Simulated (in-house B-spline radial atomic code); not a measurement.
# Np⁴⁵⁺: excited configurations

Wanted: excitation energies of Np⁴⁵⁺ as differences of total energies (ΔSCF).

The numbers are computed with in-house B-spline radial atomic code version 1 (Dirac-Hartree-Fock, average of configuration, Fermi nucleus, basis-set limit), except any that are marked as measured or tabulated.

### 1 The system

| Quantity | Value |
| --- | --- |
| element | neptunium (Z = 93) |
| charge | +45 |
| electrons | 48 |
| configuration | [Kr] 4d10 4f2 |
| Hamiltonian | Dirac-Coulomb |
| nucleus | Fermi, rms radius 5.744 fm |

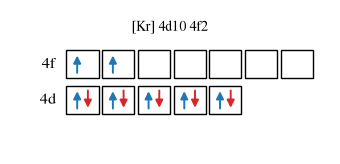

Occupation of the outer shells (arrows by Hund's rule).

The boxes draw the filling by Hund's rule, which heavy ions in jj coupling don't follow; these runs average over all states of the configuration.

Input settings:

```ini
Z = 93
electrons = 48.0
configuration = [Kr] 4d10 4f2
hamiltonian = dirac
method = hf
spin_polarised = False
nucleus = fermi
rms_radius = 5.743554869145866
mass_number = 237
atomic_mass = 237.04817164
speed_of_light = 137.035999084
```

From the earlier run of the reference: total energy -27563.653673 hartree. Levels, eight at most:

```
orbital  occupation  energy (eV)  <r> (bohr)
  3d5/2           6     -5688.36      0.1371
  4s1/2           2     -3321.58      0.2989
  4p1/2           2     -3151.57      0.2951
  4p3/2           4     -2859.87      0.3232
  4d3/2           4     -2590.63      0.3130
  4d5/2           6     -2533.43      0.3211
  4f5/2    0.857143     -2230.08      0.2931
  4f7/2     1.14286     -2213.60      0.2966
```

### 2 Configuration [Kr] 4d10 4f1 8p1

Changes to the settings of step 1:

```diff
@@ -2,3 +2,3 @@
 electrons = 48.0
-configuration = [Kr] 4d10 4f2
+configuration = [Kr] 4d10 4f1 8p1
 hamiltonian = dirac
```

The program writes no log. Results of the run, from its result record (rounded, main fields):

```text
status: converged
scf [iteration, energy, orbital gradient]:
  - [1, -27387.1999387, 7.83]
  - [2, -27498.6971548, 1.16]
  - [3, -27501.7996648, 0.465]
  - [4, -27502.3207963, 0.189]
  - [5, -27502.4224105, 0.0345]
  - [6, -27502.4258805, 0.000468]
  - [7, -27502.425881, 1.22e-05]
  - [8, -27502.425881, 9.93e-08]
energy [hartree]: {"total": -27502.425881, "kinetic": 34097.6135127, "nuclear": -67477.1934155, "coulomb": 6266.88670138, "exact_exchange": -389.732679666}
breit [hartree]: {"gaunt": 42.99611, "retardation": -4.487058, "frequency_dependence": -1.062035}
qed [hartree]: {"self_energy": 35.47998, "uehling": -8.995866, "wichmann_kroll": 0.4848147}
total_with_corrections [hartree]: -27437.9726646
orbitals [hartree, bohr; first row names the columns]:
  - ["name", "occ", "eps", "<r>"]
  - ["1s1/2", 2.0, -4469.2688, 0.01344]
  - ["2s1/2", 2.0, -907.1291, 0.055594]
  - ["2p1/2", 2.0, -876.74445, 0.04501]
  - ["2p3/2", 4.0, -728.18083, 0.055332]
  - ["3s1/2", 2.0, -288.75158, 0.14379]
  - ["3p1/2", 2.0, -275.10023, 0.13505]
  - ["3p3/2", 4.0, -239.88411, 0.15288]
  - ["3d3/2", 4.0, -218.66222, 0.13178]
  - ["3d5/2", 6.0, -211.61249, 0.13702]
  - ["4s1/2", 2.0, -124.10121, 0.29776]
  - ["4p1/2", 2.0, -117.8573, 0.2939]
  - ["4p3/2", 4.0, -107.02434, 0.3217]
  - ["4d3/2", 4.0, -97.146444, 0.31121]
  - ["4d5/2", 6.0, -95.015811, 0.31917]
  - ["4f5/2", 0.42857, -84.06348, 0.29062]
  - ["4f7/2", 0.57143, -83.445735, 0.29405]
  - ["8p1/2", 0.33333, -20.822194, 1.6401]
  - ["8p3/2", 0.66667, -20.030511, 1.7056]
sum_r [bohr^k]: {"-1": 725.7185, "1": 10.57415, "2": 5.706716}
energy_minus_base [hartree]: 61.2277917
energy_minus_base_with_corrections [hartree]: 61.2314022
```

It took 0.73 s on 1 thread, shared host.

energy_minus_base is the energy less that of the reference run.

### 3 Run with [Kr] 4d10 4f1 8f1

Changes to the settings of step 2:

```diff
@@ -2,3 +2,3 @@
 electrons = 48.0
-configuration = [Kr] 4d10 4f1 8p1
+configuration = [Kr] 4d10 4f1 8f1
 hamiltonian = dirac
```

Results of the run:

```text
status: converged
scf [iteration, energy, orbital gradient]:
  - [1, -27384.6863877, 7.81]
  - [2, -27496.5790073, 1.15]
  - [3, -27499.4809867, 0.484]
  - [4, -27499.9708499, 0.237]
  - [5, -27500.067543, 0.0335]
  - [6, -27500.070879, 0.00847]
  - [7, -27500.0708821, 0.00401]
  - [8, -27500.0708824, 0.000729]
  - [9, -27500.0708824, 8.12e-05]
  - [10, -27500.0708824, 2.83e-07]
energy [hartree]: {"total": -27500.0708824, "kinetic": 34094.0179043, "nuclear": -67470.0735129, "coulomb": 6265.7001921, "exact_exchange": -389.715465954}
breit [hartree]: {"gaunt": 42.98373, "retardation": -4.485336, "frequency_dependence": -1.061376}
qed [hartree]: {"self_energy": 35.47811, "uehling": -8.995699, "wichmann_kroll": 0.4848028}
total_with_corrections [hartree]: -27435.6293841
orbitals [hartree, bohr; first row names the columns]:
  - ["name", "occ", "eps", "<r>"]
  - ["1s1/2", 2.0, -4469.3357, 0.01344]
  - ["2s1/2", 2.0, -907.16497, 0.055593]
  - ["2p1/2", 2.0, -876.78547, 0.045009]
  - ["2p3/2", 4.0, -728.21591, 0.055332]
  - ["3s1/2", 2.0, -288.76871, 0.14378]
  - ["3p1/2", 2.0, -275.11755, 0.13505]
  - ["3p3/2", 4.0, -239.90105, 0.15289]
  - ["3d3/2", 4.0, -218.68154, 0.13178]
  - ["3d5/2", 6.0, -211.63131, 0.13702]
  - ["4s1/2", 2.0, -124.12147, 0.29778]
  - ["4p1/2", 2.0, -117.87702, 0.29392]
  - ["4p3/2", 4.0, -107.04535, 0.32172]
  - ["4d3/2", 4.0, -97.168817, 0.31122]
  - ["4d5/2", 6.0, -95.038371, 0.31918]
  - ["4f5/2", 0.42857, -83.953392, 0.29222]
  - ["4f7/2", 0.57143, -83.332794, 0.29572]
  - ["8f5/2", 0.42857, -18.105586, 1.789]
  - ["8f7/2", 0.57143, -18.055241, 1.7948]
sum_r [bohr^k]: {"-1": 725.642, "1": 10.68463, "2": 6.169611}
energy_minus_base [hartree]: 63.5827903
energy_minus_base_with_corrections [hartree]: 63.5746827
```

Wall time 0.88 s (1 thread, shared host).

### 4 [Kr] 4d9 4f2 8p1

Changes to the settings of step 3:

```diff
@@ -2,3 +2,3 @@
 electrons = 48.0
-configuration = [Kr] 4d10 4f1 8f1
+configuration = [Kr] 4d9 4f2 8p1
 hamiltonian = dirac
```

Results of the run:

```text
status: converged
scf [iteration, energy, orbital gradient]:
  - [1, -27370.0954489, 9.63]
  - [2, -27485.7641133, 1.38]
  - [3, -27489.3630785, 0.544]
  - [4, -27489.956464, 0.215]
  - [5, -27490.0685613, 0.0455]
  - [6, -27490.0728562, 0.000624]
  - [7, -27490.072857, 1.34e-05]
  - [8, -27490.072857, 8.85e-08]
energy [hartree]: {"total": -27490.072857, "kinetic": 34082.7011059, "nuclear": -67452.5936351, "coulomb": 6266.48446684, "exact_exchange": -386.664794703}
breit [hartree]: {"gaunt": 42.92536, "retardation": -4.477884, "frequency_dependence": -1.061593}
qed [hartree]: {"self_energy": 35.47859, "uehling": -8.996252, "wichmann_kroll": 0.484835}
total_with_corrections [hartree]: -27425.6825572
orbitals [hartree, bohr; first row names the columns]:
  - ["name", "occ", "eps", "<r>"]
  - ["1s1/2", 2.0, -4469.5389, 0.01344]
  - ["2s1/2", 2.0, -907.26915, 0.055586]
  - ["2p1/2", 2.0, -876.92237, 0.045002]
  - ["2p3/2", 4.0, -728.31513, 0.055321]
  - ["3s1/2", 2.0, -288.60131, 0.14376]
  - ["3p1/2", 2.0, -274.97147, 0.13502]
  - ["3p3/2", 4.0, -239.736, 0.15285]
  - ["3d3/2", 4.0, -218.54533, 0.13192]
  - ["3d5/2", 6.0, -211.48526, 0.13717]
  - ["4s1/2", 2.0, -123.93902, 0.29791]
  - ["4p1/2", 2.0, -117.67122, 0.29406]
  - ["4p3/2", 4.0, -106.85932, 0.32192]
  - ["4d3/2", 3.6, -97.090873, 0.31122]
  - ["4d5/2", 5.4, -94.965889, 0.31917]
  - ["4f5/2", 0.85714, -83.880667, 0.29097]
  - ["4f7/2", 1.1429, -83.266011, 0.2944]
  - ["8p1/2", 0.33333, -20.817477, 1.6404]
  - ["8p3/2", 0.66667, -20.026008, 1.706]
sum_r [bohr^k]: {"-1": 725.454, "1": 10.5545, "2": 5.693414}
energy_minus_base [hartree]: 73.5808157
energy_minus_base_with_corrections [hartree]: 73.5215096
```

Wall time 0.83 s (1 thread, shared host).

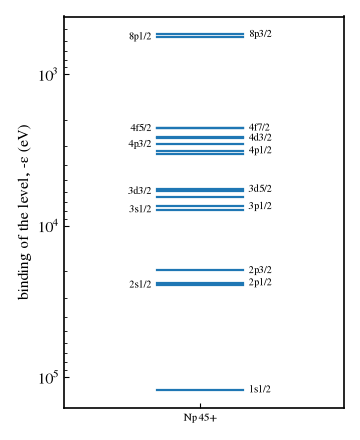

Orbital energies of this run on a logarithmic scale.

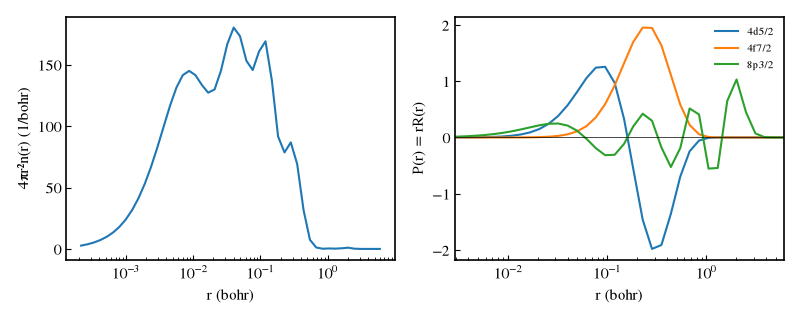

Radial density (left) and the radial functions of 4d5/2, 4f7/2, 8p3/2 (right).

Clear maxima of the radial density (full grid of the record): 0.0087, 0.040, 0.12, 0.28, 1.1, 2.0 bohr.

### 5 Configuration [Kr] 4d9 4f2 5f1

Changes to the settings of step 4:

```diff
@@ -2,3 +2,3 @@
 electrons = 48.0
-configuration = [Kr] 4d9 4f2 8p1
+configuration = [Kr] 4d9 4f2 5f1
 hamiltonian = dirac
```

Results of the run:

```text
status: converged
scf [iteration, energy, orbital gradient]:
  - [1, -27398.2918192, 9.62]
  - [2, -27513.9629588, 1.38]
  - [3, -27517.5729443, 0.545]
  - [4, -27518.1667838, 0.216]
  - [5, -27518.2793885, 0.0455]
  - [6, -27518.2836081, 0.00058]
  - [7, -27518.283609, 1.14e-05]
  - [8, -27518.283609, 2.06e-07]
energy [hartree]: {"total": -27518.2836089, "kinetic": 34109.2870448, "nuclear": -67562.6337126, "coulomb": 6322.10049628, "exact_exchange": -387.037437471}
breit [hartree]: {"gaunt": 42.92164, "retardation": -4.478537, "frequency_dependence": -1.060678}
qed [hartree]: {"self_energy": 35.47495, "uehling": -8.995781, "wichmann_kroll": 0.4848066}
total_with_corrections [hartree]: -27453.8999682
orbitals [hartree, bohr; first row names the columns]:
  - ["name", "occ", "eps", "<r>"]
  - ["1s1/2", 2.0, -4468.3391, 0.01344]
  - ["2s1/2", 2.0, -906.0201, 0.055585]
  - ["2p1/2", 2.0, -875.68244, 0.045001]
  - ["2p3/2", 4.0, -727.06539, 0.05532]
  - ["3s1/2", 2.0, -287.35697, 0.14378]
  - ["3p1/2", 2.0, -273.72401, 0.13504]
  - ["3p3/2", 4.0, -238.50205, 0.15289]
  - ["3d3/2", 4.0, -217.30167, 0.13195]
  - ["3d5/2", 6.0, -210.24393, 0.13721]
  - ["4s1/2", 2.0, -122.84204, 0.29819]
  - ["4p1/2", 2.0, -116.57119, 0.29437]
  - ["4p3/2", 4.0, -105.78818, 0.32235]
  - ["4d3/2", 3.6, -96.011924, 0.31173]
  - ["4d5/2", 5.4, -93.894468, 0.31972]
  - ["4f5/2", 0.85714, -82.786461, 0.29014]
  - ["4f7/2", 1.1429, -82.175067, 0.29355]
  - ["5f5/2", 0.42857, -48.643277, 0.5824]
  - ["5f7/2", 0.57143, -48.407981, 0.58602]
sum_r [bohr^k]: {"-1": 726.6372, "1": 9.461425, "2": 2.920616}
energy_minus_base [hartree]: 45.3700638
energy_minus_base_with_corrections [hartree]: 45.3040987
```

It took 0.71 s on 1 thread, shared host.

### 6 [Kr] 4d9 4f2 5g1

Changes to the settings of step 5:

```diff
@@ -2,3 +2,3 @@
 electrons = 48.0
-configuration = [Kr] 4d9 4f2 5f1
+configuration = [Kr] 4d9 4f2 5g1
 hamiltonian = dirac
```

Results of the run:

```text
status: converged
scf [iteration, energy, orbital gradient]:
  - [1, -27394.0419389, 9.63]
  - [2, -27509.3704953, 1.37]
  - [3, -27513.0703268, 0.543]
  - [4, -27513.6748368, 0.215]
  - [5, -27513.7879967, 0.0451]
  - [6, -27513.7924294, 0.000548]
  - [7, -27513.7924301, 1.94e-05]
  - [8, -27513.7924301, 3.04e-07]
energy [hartree]: {"total": -27513.7924301, "kinetic": 34104.9449863, "nuclear": -67552.3831238, "coulomb": 6320.64502937, "exact_exchange": -386.999322058}
breit [hartree]: {"gaunt": 42.90909, "retardation": -4.475553, "frequency_dependence": -1.060832}
qed [hartree]: {"self_energy": 35.47624, "uehling": -8.996019, "wichmann_kroll": 0.4848194}
total_with_corrections [hartree]: -27449.417374
orbitals [hartree, bohr; first row names the columns]:
  - ["name", "occ", "eps", "<r>"]
  - ["1s1/2", 2.0, -4468.4546, 0.01344]
  - ["2s1/2", 2.0, -906.1468, 0.055585]
  - ["2p1/2", 2.0, -875.80709, 0.045001]
  - ["2p3/2", 4.0, -727.19168, 0.05532]
  - ["3s1/2", 2.0, -287.4308, 0.14375]
  - ["3p1/2", 2.0, -273.80407, 0.13501]
  - ["3p3/2", 4.0, -238.56226, 0.15285]
  - ["3d3/2", 4.0, -217.38124, 0.1319]
  - ["3d5/2", 6.0, -210.31895, 0.13716]
  - ["4s1/2", 2.0, -122.78067, 0.29809]
  - ["4p1/2", 2.0, -116.51375, 0.29426]
  - ["4p3/2", 4.0, -105.72126, 0.32225]
  - ["4d3/2", 3.6, -95.954387, 0.3116]
  - ["4d5/2", 5.4, -93.834683, 0.31959]
  - ["4f5/2", 0.85714, -82.737615, 0.29144]
  - ["4f7/2", 1.1429, -82.124479, 0.29489]
  - ["5g7/2", 0.44444, -44.048029, 0.5506]
  - ["5g9/2", 0.55556, -43.986952, 0.55225]
sum_r [bohr^k]: {"-1": 726.527, "1": 9.428394, "2": 2.869698}
energy_minus_base [hartree]: 49.8612426
energy_minus_base_with_corrections [hartree]: 49.7866928
```

Wall time 0.87 s (1 thread, shared host).

### 7 Energies above the reference

| net move | configuration | energy above the reference (eV) | with Breit, QED, recoil (eV) | largest <r> (bohr) |
| --- | --- | --- | --- | --- |
| 4d → 5f | [Kr] 4d9 4f2 5f1 | 1234.58 | 1232.79 | 0.586 |
| 4d → 5g | [Kr] 4d9 4f2 5g1 | 1356.79 | 1354.76 | 0.552 |
| 4f → 8p | [Kr] 4d10 4f1 8p1 | 1666.09 | 1666.19 | 1.71 |
| 4f → 8f | [Kr] 4d10 4f1 8f1 | 1730.18 | 1729.96 | 1.79 |
| 4d → 8p | [Kr] 4d9 4f2 8p1 | 2002.24 | 2000.62 | 1.71 |

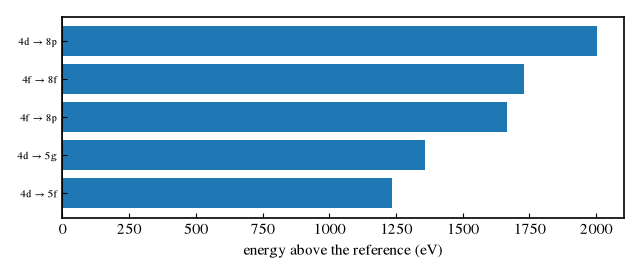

Energy of each configuration above the reference.

Quantum defects of the promoted electron, δ = n − ζ/√(−2ε) with ζ = 46 and ε its orbital energy in hartree:

| promotion | δ |
| --- | --- |
| 4d → 5f | 0.330 |
| 4d → 5g | 0.097 |
| 4f → 8p | 0.780 |
| 4f → 8f | 0.350 |
| 4d → 8p | 0.779 |

What this shows: The energies run from 1234.58 eV (4d → 5f) to 2002.24 eV (4d → 8p). Of those tabulated, the defect is largest for 8p (0.78) and least for 5g (0.10). Two partly filled shells share a symmetry and can mix in the average, which may lower the energy, for: 4d → 5f; 4f → 8f. These are averages over configurations, without correlation, not spectroscopic levels.
